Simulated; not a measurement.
# Zn on the Ga site in Ga₂O₃: how the atoms around it move

Zn on the Ga site in Ga₂O₃, a crystal with space group C2/m: charge state +1, in a supercell of 120 atoms whose total spin moment was set to 2 μB. The atoms were relaxed with r²SCAN.

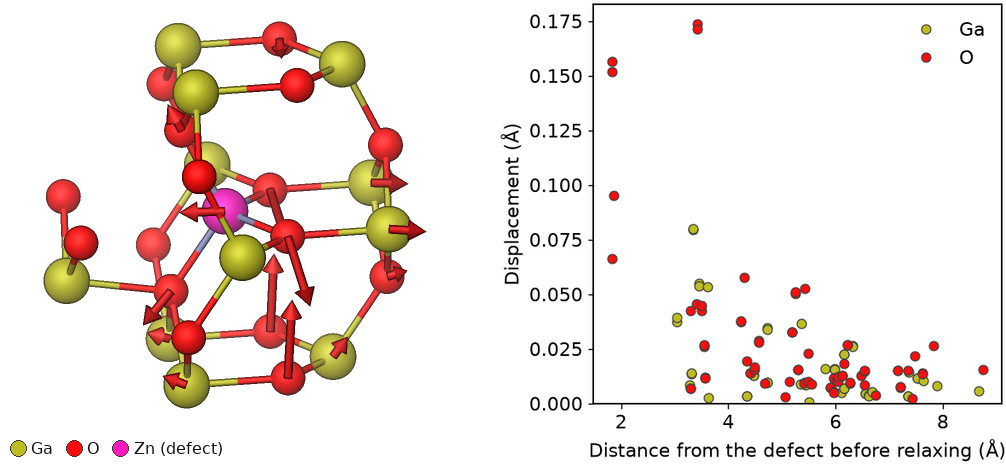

Left: the surroundings of the defect before relaxing, with arrows 9 times as long as the displacements. Right: how far each other atom moves.

The nearest neighbours of the Zn atom are four O. Their distance from it grows from 1.84 to 1.92 Å on average. Most of their motion is sideways. The largest displacement of another atom is 0.17 Å; beyond 4.6 Å, half the shortest distance between a defect and its periodic image, no atom moves by more than 0.06 Å.

Run time: 82 s on 1 × NVIDIA H100 80GB HBM3 with 6 threads of AMD EPYC 7R13 (Zen 3), shared host (relaxation of atoms, r2SCAN, spin-polarised, ZnGa47O72, 120 atoms, charge +1, k-mesh 1×1×1, cutoff 500 eV).
